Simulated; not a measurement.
## Au: geometry relaxation

The run: geometry relaxation of Au (Fm-3m, 1 atom in the cell). Method and program: DFT PBEsol, scalar-relativistic, plane waves, PAW, no spin polarisation.

The structure derives from an entry of the Crystallography Open Database. It belongs to a series of runs on one base structure; here: relaxed at 8 GPa. Figures and captions count atoms from 1; the log counts them from 0 in places.

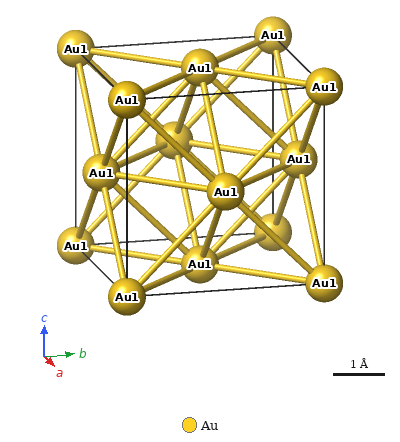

*The structure as given in the input (ball-and-stick view of the cell 4 times as large as that of the calculation, set on its symmetry axes, seen slightly off an axis; atoms are numbered from 1 in the order of the input).*

**Input**
```yaml
crystal:
  lattice:
    - [0.0, 2.0304777801, 2.0304777801]
    - [2.0304777801, 0.0, 2.0304777801]
    - [2.0304777801, 2.0304777801, 0.0]
  atoms:
    - { symbol: Au, position: [0.0, 0.0, 0.0] }
basis:
  ecutwfc: 420
kpoints:
  mp_grid: { grid: [20, 20, 20] }
hamiltonian:
  xc: pbesol
scf:
  occupations: { method: fermi_dirac, width: 0.15 }
output:
  forces: true
  stress: true
  eigenvalues: true
relax:
  adjacent_minimum: "off"
  f_tol: 0.001
  max_steps: 60
  cell: { stress_tol: 0.02, p_target: 8.0 }
```

Hardware: 1 thread of Intel Xeon (Granite Rapids), 32 GiB of memory available, shared host.

Command:
```bash
dft run input.yaml --threads 1 --pin off --max-ram 3072MiB --backend cpu --events-out ev --progress --plain --runs-dir out
```

**Log**
```
Engine: dft, x86_64-unknown-linux-gnu
Pseudopotentials: kind: paw
Pseudopotential: Au, paw, valence charge 19, recommended cutoff 420 eV (normal), Au.paw
Functional definition: PBEsol
  exchange = pbesol_x
  correlation = pbesol_c
Crystal: 1 atoms, lattice volume = 16.743 Å³
Basis set: ecut = 420 eV, 331 PW (Γ), exchange–correlation on 40×40×40 points (8 copies of the dense FFT grid, shifted against one another)
Bands: 14, of which v1, the nominal top of the filled ones, is band 10 counted from 1 (9 counted from 0)
Symmetry: 48 space group operations
Space group: Fm-3m (ITA 225), of the structure as read, at distance tolerance 2.6e-5 Å
k-points: 256 of 8000
Non-local potential: Au, projectors of the file, l = 0: 3, l = 1: 2, l = 2: 2, l = 3: 1
PAW form: soft (Blöchl's): semilocal exchange-correlation on the pseudo side does not see the compensation charge
PAW frozen core: Au, regenerated for the run's functional, and the local potential with it (the file was generated under x = pbe(κ = 0.804, μ = 0.2195149727645171), c = pbe(β = 0.06672455060314922))
PAW one-centre angular grid: Au, 590 points (default); XC on 64 Gauss nodes
Initial density: superposition of atomic densities (neutral atoms: chi_scale 0, normalization atom), corrected by the library's trained network
Initial wavefunctions: pseudopotential atomic-orbital guess
Functional: x = pbesol(κ = 0.804, μ = 0.12345679012345678), c = pbesol(β = 0.046)
SCF iter   1: F=—  HF=-13007.109425 eV  |F-HF|=—  |Δ(HF+E_count)|=         —  Δρ=6.41e-3  dr2=6.34e-3  ethr=1.77e-3  ⟨swp⟩=4.4  Hψ=17477  notcnv=0
preconditioner: auto → none  [metal: Δε(μ)=0.034 eV  Ē_g=16.162 eV  σ=0.150 eV  W_gap=0.06  n_scr=8 (ndim 8)  ℏωp=30.1 eV  f_vac=0.000  D(μ)=0.28/eV (n_scr^D=0)  sad-step TF]
SCF iter   2: F=—  HF=-13007.107969 eV  |F-HF|=—  |Δ(HF+E_count)|=   1.46e-3  Δρ=2.81e-3  dr2=1.13e-3  ethr=3.33e-5  ⟨swp⟩=1.0  Hψ=5644  notcnv=0
SCF iter   3: F=—  HF=-13007.107655 eV  |F-HF|=—  |Δ(HF+E_count)|=   3.15e-4  Δρ=4.10e-4  dr2=1.06e-5  ethr=5.95e-6  ⟨swp⟩=2.1  Hψ=4763  notcnv=0
SCF iter   4: F=—  HF=-13007.107658 eV  |F-HF|=—  |Δ(HF+E_count)|=   2.63e-6  Δρ=4.53e-5  dr2=1.73e-7  ethr=5.56e-8  ⟨swp⟩=2.4  Hψ=5447  notcnv=0
iter 5 did not close the SCF: its close was put off for the readings that it lacked (scf_convergence_deferred on its scf_iter line)
SCF iter   5: F=-13007.107658 eV  HF=-13007.107658 eV  |F-HF|=2.96e-10  |Δ(HF+E_count)|=   1.10e-7  Δρ=2.49e-6  dr2=1.97e-10  ethr=9.11e-10  ⟨swp⟩=2.3  Hψ=5868  notcnv=0
SCF iter   6: F=-13007.107658 eV  HF=-13007.107658 eV  |F-HF|=9.09e-12  |Δ(HF+E_count)|=  3.69e-10  Δρ=3.43e-7  dr2=1.49e-11  ethr=1.04e-12  ⟨swp⟩=1.0  Hψ=10689  notcnv=0
SCF 1 converged in 6 iterations: F = -13007.107658 eV  dr2 = 1.49e-11
  greatest PAW one-centre occupation: 1.001 electrons in one spin orbital (limit 2), on the Au atom at site 0 (counted from 0), in its partial waves of l = 0
relax step   1: F+E_penalty+E_count = -13007.10765771 eV  Δ(F+E_penalty+E_count) = +0.000e0 eV  max|allowed force component| = 0.000e0 eV/Å  Δτ_max = 0.0000 Å  P = +3.013 GPa  Ω = 16.743 Å³  (6 SCF iters, dr2 threshold 1.00e-7 eV, accepted)
Crystal: 1 atoms, lattice volume = 15.493 Å³
Basis set: ecut = 420 eV, 307 PW (Γ), exchange–correlation on 40×40×40 points (8 copies of the dense FFT grid, shifted against one another)
Initial density: handed on by an earlier stage of this run
Initial wavefunctions: those handed on with the density
iter 1 solved again at ethr=1.83e-5 eV; its pass at ethr=3.10e-3 eV (dr2=3.48e-3 eV) is discarded
SCF iter   1: F=—  HF=-13007.019504 eV  |F-HF|=—  |Δ(HF+E_count)|=         —  Δρ=5.09e-3  dr2=3.48e-3  ethr=1.83e-5  ⟨swp⟩=1.0  Hψ=25262  notcnv=0
preconditioner: auto → none  [metal: Δε(μ)=0.074 eV  Ē_g=17.020 eV  σ=0.150 eV  W_gap=0.12  n_scr=8 (ndim 8)  ℏωp=31.3 eV  f_vac=0.000  D(μ)=0.27/eV (n_scr^D=0)]
SCF iter   2: F=—  HF=-13007.018551 eV  |F-HF|=—  |Δ(HF+E_count)|=   9.53e-4  Δρ=2.21e-3  dr2=2.67e-4  ethr=1.83e-5  ⟨swp⟩=2.1  Hψ=4770  notcnv=0
SCF iter   3: F=—  HF=-13007.018475 eV  |F-HF|=—  |Δ(HF+E_count)|=   7.58e-5  Δρ=8.51e-4  dr2=4.93e-5  ethr=1.41e-6  ⟨swp⟩=2.6  Hψ=6137  notcnv=0
SCF iter   4: F=—  HF=-13007.018467 eV  |F-HF|=—  |Δ(HF+E_count)|=   7.96e-6  Δρ=7.52e-5  dr2=1.83e-7  ethr=2.60e-7  ⟨swp⟩=2.0  Hψ=5129  notcnv=0
SCF iter   5: F=-13007.018468 eV  HF=-13007.018468 eV  |F-HF|=4.01e-9  |Δ(HF+E_count)|=   1.56e-7  Δρ=7.05e-6  dr2=5.24e-9  ethr=5.26e-10  ⟨swp⟩=4.8  Hψ=14000  notcnv=0
SCF 2 converged in 5 iterations: F = -13007.018468 eV  dr2 = 5.24e-9
relax step   2: F+E_penalty+E_count = -13007.01846765 eV  Δ(F+E_penalty+E_count) = +8.919e-2 eV  max|allowed force component| = 0.000e0 eV/Å  Δτ_max = 0.0000 Å  P = +21.468 GPa  Ω = 15.493 Å³  energy of the carried Pulay correction = +3.900e-4 eV  (5 SCF iters, dr2 threshold 1.00e-7 eV, rejected (line search))
Crystal: 1 atoms, lattice volume = 16.386 Å³
iter 1 solved again at ethr=9.41e-6 eV; its pass at ethr=3.10e-3 eV (dr2=1.79e-3 eV) is discarded
SCF iter   1: F=—  HF=-13007.096832 eV  |F-HF|=—  |Δ(HF+E_count)|=         —  Δρ=3.62e-3  dr2=1.92e-3  ethr=9.41e-6  ⟨swp⟩=1.0  Hψ=25297  notcnv=0
preconditioner: auto → none  [metal: Δε(μ)=0.018 eV  Ē_g=16.456 eV  σ=0.150 eV  W_gap=0.03  n_scr=8 (ndim 8)  ℏωp=30.4 eV  f_vac=0.000  D(μ)=0.27/eV (n_scr^D=0)]
SCF iter   2: F=—  HF=-13007.096336 eV  |F-HF|=—  |Δ(HF+E_count)|=   4.96e-4  Δρ=1.65e-3  dr2=1.66e-4  ethr=9.41e-6  ⟨swp⟩=2.0  Hψ=4764  notcnv=0
SCF iter   3: F=—  HF=-13007.096289 eV  |F-HF|=—  |Δ(HF+E_count)|=   4.76e-5  Δρ=6.29e-4  dr2=3.09e-5  ethr=8.72e-7  ⟨swp⟩=2.8  Hψ=6168  notcnv=0
SCF iter   4: F=—  HF=-13007.096283 eV  |F-HF|=—  |Δ(HF+E_count)|=   5.54e-6  Δρ=6.04e-5  dr2=1.28e-7  ethr=1.63e-7  ⟨swp⟩=2.0  Hψ=5360  notcnv=0
SCF iter   5: F=—  HF=-13007.096283 eV  |F-HF|=—  |Δ(HF+E_count)|=   3.94e-8  Δρ=4.39e-6  dr2=2.27e-9  ethr=6.72e-10  ⟨swp⟩=2.2  Hψ=4899  notcnv=0
SCF iter   6: F=—  HF=-13007.096283 eV  |F-HF|=—  |Δ(HF+E_count)|=  7.15e-10  Δρ=4.30e-7  dr2=1.71e-11  ethr=1.19e-11  ⟨swp⟩=2.7  Hψ=5883  notcnv=0
SCF iter   7: F=-13007.096283 eV  HF=-13007.096283 eV  |F-HF|=7.28e-12  |Δ(HF+E_count)|=  5.46e-12  Δρ=2.47e-8  dr2=8.93e-14  ethr=1.00e-12  ⟨swp⟩=5.0  Hψ=13218  notcnv=0
SCF 3 converged in 7 iterations: F = -13007.096283 eV  dr2 = 8.93e-14
relax step   3: F+E_penalty+E_count = -13007.09628304 eV  Δ(F+E_penalty+E_count) = +1.137e-2 eV  max|allowed force component| = 0.000e0 eV/Å  Δτ_max = 0.0000 Å  P = +7.397 GPa  Ω = 16.386 Å³  energy of the carried Pulay correction = +1.084e-4 eV  (7 SCF iters, accepted)
Crystal: 1 atoms, lattice volume = 16.338 Å³
iter 1 solved again at ethr=2.02e-8 eV; its pass at ethr=3.10e-3 eV (dr2=3.84e-6 eV) is discarded
SCF iter   1: F=—  HF=-13007.093992 eV  |F-HF|=—  |Δ(HF+E_count)|=         —  Δρ=1.97e-4  dr2=5.90e-6  ethr=2.02e-8  ⟨swp⟩=2.0  Hψ=22930  notcnv=0
preconditioner: auto → none  [metal: Δε(μ)=0.005 eV  Ē_g=16.465 eV  σ=0.150 eV  W_gap=0.01  n_scr=8 (ndim 8)  ℏωp=30.5 eV  f_vac=0.000  D(μ)=0.28/eV (n_scr^D=0)]
SCF iter   2: F=—  HF=-13007.093990 eV  |F-HF|=—  |Δ(HF+E_count)|=   1.96e-6  Δρ=8.81e-5  dr2=4.80e-7  ethr=2.02e-8  ⟨swp⟩=2.0  Hψ=4936  notcnv=0
SCF iter   3: F=-13007.093990 eV  HF=-13007.093990 eV  |F-HF|=2.01e-8  |Δ(HF+E_count)|=   1.36e-7  Δρ=3.43e-5  dr2=8.84e-8  ethr=5.26e-10  ⟨swp⟩=5.0  Hψ=15641  notcnv=0
SCF 4 converged in 3 iterations: F = -13007.093990 eV  dr2 = 8.84e-8
relax step   4: F+E_penalty+E_count = -13007.09399029 eV  Δ(F+E_penalty+E_count) = +2.293e-3 eV  max|allowed force component| = 0.000e0 eV/Å  Δτ_max = 0.0000 Å  P = +8.034 GPa  Ω = 16.338 Å³  energy of the carried Pulay correction = +1.232e-4 eV  (3 SCF iters, dr2 threshold 1.00e-7 eV, accepted)
Crystal: 1 atoms, lattice volume = 16.340 Å³
iter 1 solved again at ethr=2.30e-10 eV; its pass at ethr=3.10e-3 eV (dr2=4.38e-8 eV) is discarded
SCF iter   1: F=—  HF=-13007.094117 eV  |F-HF|=—  |Δ(HF+E_count)|=         —  Δρ=2.71e-5  dr2=4.32e-8  ethr=2.30e-10  ⟨swp⟩=2.3  Hψ=22489  notcnv=0
preconditioner: auto → none  [metal: Δε(μ)=0.004 eV  Ē_g=16.465 eV  σ=0.150 eV  W_gap=0.01  n_scr=8 (ndim 8)  ℏωp=30.5 eV  f_vac=0.000  D(μ)=0.28/eV (n_scr^D=0)]
SCF iter   2: F=—  HF=-13007.094117 eV  |F-HF|=—  |Δ(HF+E_count)|=   3.79e-7  Δρ=1.23e-5  dr2=9.15e-9  ethr=2.28e-10  ⟨swp⟩=1.0  Hψ=3584  notcnv=0
SCF iter   3: F=-13007.094117 eV  HF=-13007.094117 eV  |F-HF|=3.49e-10  |Δ(HF+E_count)|=  6.66e-10  Δρ=1.97e-6  dr2=4.77e-10  ethr=1.51e-11  ⟨swp⟩=3.9  Hψ=9841  notcnv=0
SCF 5 converged in 3 iterations: F = -13007.094117 eV  dr2 = 4.77e-10
relax step   5: F+E_penalty+E_count = -13007.09411685 eV  Δ(F+E_penalty+E_count) = -1.266e-4 eV  max|allowed force component| = 0.000e0 eV/Å  Δτ_max = 0.0000 Å  P = +8.000 GPa  Ω = 16.340 Å³  energy of the carried Pulay correction = +1.224e-4 eV  (3 SCF iters, dr2 threshold 2.88e-9 eV, accepted)
Initial wavefunctions: pseudopotential atomic-orbital guess (no wavefunctions were taken with the density)
iter 1 solved again at ethr=7.49e-9 eV; its pass at ethr=3.10e-3 eV (dr2=1.42e-6 eV) is discarded
SCF iter   1: F=—  HF=-13007.093987 eV  |F-HF|=—  |Δ(HF+E_count)|=         —  Δρ=5.76e-5  dr2=9.29e-8  ethr=7.49e-9  ⟨swp⟩=3.1  Hψ=27740  notcnv=0
SCF iter   2: F=—  HF=-13007.093987 eV  |F-HF|=—  |Δ(HF+E_count)|=   3.67e-7  Δρ=2.65e-5  dr2=1.77e-8  ethr=4.89e-10  ⟨swp⟩=2.6  Hψ=5948  notcnv=0
SCF iter   3: F=—  HF=-13007.093987 eV  |F-HF|=—  |Δ(HF+E_count)|=   9.88e-9  Δρ=7.22e-6  dr2=3.58e-9  ethr=9.34e-11  ⟨swp⟩=2.3  Hψ=5326  notcnv=0
SCF iter   4: F=—  HF=-13007.093987 eV  |F-HF|=—  |Δ(HF+E_count)|=  2.18e-11  Δρ=1.36e-6  dr2=6.09e-11  ethr=1.88e-11  ⟨swp⟩=2.5  Hψ=6033  notcnv=0
SCF iter   5: F=-13007.093987 eV  HF=-13007.093987 eV  |F-HF|=0.00e0  |Δ(HF+E_count)|=  7.82e-11  Δρ=2.67e-8  dr2=4.33e-14  ethr=1.00e-12  ⟨swp⟩=4.0  Hψ=14253  notcnv=0
SCF 6 converged in 5 iterations: F = -13007.093987 eV  dr2 = 4.33e-14
relax step   6: F+E_penalty+E_count = -13007.09398670 eV  Δ(F+E_penalty+E_count) = +1.301e-4 eV  max|allowed force component| = 0.000e0 eV/Å  Δτ_max = 0.0000 Å  P = +8.006 GPa  Ω = 16.340 Å³  stress off target by 5.52e-3 GPa  SCF on the basis re-selected at this cell (its energy is not comparable with the rows above)  (5 SCF iters)
```

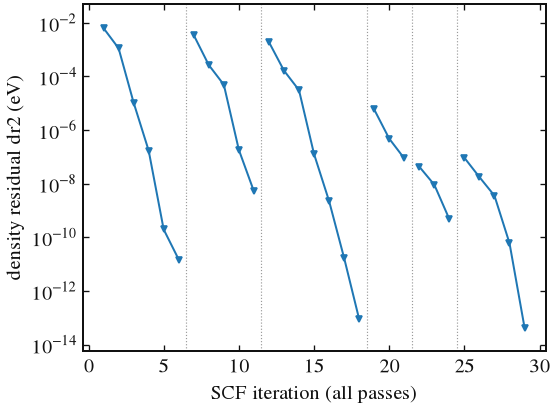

*Convergence of the self-consistent field: density residual dr2 against the SCF iteration. The dotted lines part the SCF passes of the relaxation: geometry steps, rejected trials and re-solves on a re-selected basis.*

The 6 passes take 3 to 7 iterations each, 29 in all.

```
basis re-selected at this cell: Δ(F+E_penalty+E_count) = +1.301e-4 eV, ΔP = +0.006 GPa vs the last step (what re-selecting the basis moved, of the pressure what is left beyond the Pulay correction that the steps carried, after the strain that the cell walked since its last selection, with what the two solves' SCF thresholds leave and, on support functions, any second-order correction that the steps lacked; it is no measure of the basis error at this ecutwfc). This SCF's stress stands 5.52e-3 GPa from its target on what of the cell is left free (relax.cell.stress_tol is 2.00e-2 GPa) and its largest allowed force component is 0.00e0 eV/Å (relax.f_tol is 1.00e-3 eV/Å): within both
SCF converged after 5 iterations
Free energy (F): -13007.093987 eV
Harris-Foulkes:  -13007.093987 eV  (|F-HF|=0.00e0)
Internal energy: -13007.073657 eV  (E = F + TS)
E sigma→0 (E₀):  -13007.083822 eV
Entropy (-TS):   -0.020330 eV (-20.330 meV/atom)
Fermi energy:    21.663423 eV
--- Per-component energies (eV) ---
  E_band       = -191.239742
  E_kinetic    = 605.671126
  E_local      = -1643.246278  (includes V_loc(G=0)·N_el)
  E_nonlocal   = 77.541050
  E_hartree    = 703.825169
  E_xc         = -227.131810
  E_vxc        = -275.345297  (∫ρ·V_xc dr)
  E_paw        = -9565.700388  (= ΣΔE_a)
  E_vpaw       = -363.512145  (= ΣTr[D̂ρ^β])
  E_aug_tail   = 0.001472  (compensation charges beyond the density's cutoff)
  E_ewald      = -2958.343477
  E_core_change = 0.309479  (= ΣΔE_core)
  E_smearing   = -0.020330  (= −TS)
  E_closure    = 0.000000  (closes the sum)
  Σ components = -13007.093987   (vs F -13007.093987, Δ=0.00e0)
--- Forces (eV/Å), atoms counted from 1 ---
  atom   1  Au    -0.00000000     0.00000000     0.00000000
  max |Σ_I F_I| component: 7.40e-32 eV/Å
--- Stress (GPa, compression-positive) ---
        8.005520      -0.000000      -0.000000
       -0.000000       8.005520      -0.000000
       -0.000000      -0.000000       8.005520
  P = ⅓ Tr σ = 8.0055 GPa (80.055 kbar)
--- Band table (eV; the first three rows and the last of 256) ---
  k-point 0: bands = ["-84.0048", "-35.2899", "-35.2899", "-35.2899", "11.2531", "16.7228", "16.7228", "16.7228", "18.3753", "18.3753", "35.9886", "40.2229", "40.2229", "40.2229"]
  k-point 1: bands = ["-84.0044", "-35.2964", "-35.2909", "-35.2909", "11.3445", "16.6905", "16.7557", "16.7557", "18.3595", "18.3595", "36.1046", "39.6401", "40.3388", "40.3388"]
  k-point 2: bands = ["-84.0034", "-35.3150", "-35.2937", "-35.2937", "11.6125", "16.6055", "16.8440", "16.8440", "18.3238", "18.3238", "36.4064", "38.3646", "40.6732", "40.6732"]
  k-point 255: bands = ["-83.9851", "-35.4638", "-35.4638", "-35.3912", "15.3249", "16.1974", "16.1974", "18.1881", "20.0279", "26.5660", "28.0483", "28.0483", "31.3094", "44.4412"]
--- Relaxed structure (5 steps of the walk, 4 accepted, 1 SCFs on fresh bases) ---
  F+E_penalty+E_count = -13007.09398670 eV   max|allowed force component| = 0.000e0 eV/Å   (the final SCF, on the basis selected at the relaxed cell)
  cell:  # Å, volume = 16.3403 Å³
    - [1.1106304329950802e-34, 2.014079873756722, 2.014079873756722]
    - [2.014079873756722, 4.0802927837184765e-35, 2.014079873756722]
    - [2.014079873756722, 2.014079873756722, 6.568253011154466e-36]
  atoms:
    - { symbol: Au, position: [0.0, 0.0, 0.0] }
```

**Trajectory as extended XYZ (Å, eV, eV/Å), 6 frames, from step=1 to step=6**
```
1
Lattice="0.0000 2.0305 2.0305 2.0305 0.0000 2.0305 2.0305 2.0305 0.0000" Properties=species:S:1:pos:R:3:forces:R:3 step=1 energy=-13007.10766 pressure_GPa=3.01
Au    0.0000    0.0000    0.0000    0.0000   0.0000   0.0000
1
Lattice="0.0000 1.9787 1.9787 1.9787 0.0000 1.9787 1.9787 1.9787 0.0000" Properties=species:S:1:pos:R:3:forces:R:3 step=2 energy=-13007.01847 pressure_GPa=21.47 accepted=F
Au    0.0000    0.0000    0.0000    0.0000   0.0000   0.0000
1
Lattice="0.0000 2.0159 2.0159 2.0159 0.0000 2.0159 2.0159 2.0159 0.0000" Properties=species:S:1:pos:R:3:forces:R:3 step=3 energy=-13007.09628 pressure_GPa=7.40
Au    0.0000    0.0000    0.0000    0.0000   0.0000   0.0000
1
Lattice="0.0000 2.0140 2.0140 2.0140 0.0000 2.0140 2.0140 2.0140 0.0000" Properties=species:S:1:pos:R:3:forces:R:3 step=4 energy=-13007.09399 pressure_GPa=8.03
Au    0.0000    0.0000    0.0000    0.0000   0.0000   0.0000
1
Lattice="0.0000 2.0141 2.0141 2.0141 0.0000 2.0141 2.0141 2.0141 0.0000" Properties=species:S:1:pos:R:3:forces:R:3 step=5 energy=-13007.09412 pressure_GPa=8.00
Au    0.0000    0.0000    0.0000    0.0000   0.0000   0.0000
1
Lattice="0.0000 2.0141 2.0141 2.0141 0.0000 2.0141 2.0141 2.0141 0.0000" Properties=species:S:1:pos:R:3:forces:R:3 step=6 energy=-13007.09399 pressure_GPa=8.01
Au    0.0000    0.0000    0.0000    0.0000   0.0000   0.0000
```

**Summary**

```tsv
quantity	value
outcome	converged
space group (tolerance 0.01 Å)	Fm-3m (225)
electrons treated	19
free energy	−13007.0940 eV
Fermi energy	21.663 eV
gap on the k-point mesh	none (metallic)
pressure	8.01 GPa
final volume	16.34 Å³
largest force (length of the vector) at the end	under 0.001 eV/Å
final cell	a = 2.848 Å, b = 2.848 Å, c = 2.848 Å, α = 60.00°, β = 60.00°, γ = 60.00°
wall time	9.6 s
peak memory	0.39 GiB
```

**Remarks**

Results for this metal are sensitive to the k-point mesh. Spin–orbit coupling is left out, which matters for Au. The cell was relaxed to the target pressure of the input; what is minimised is then the enthalpy E + pV.
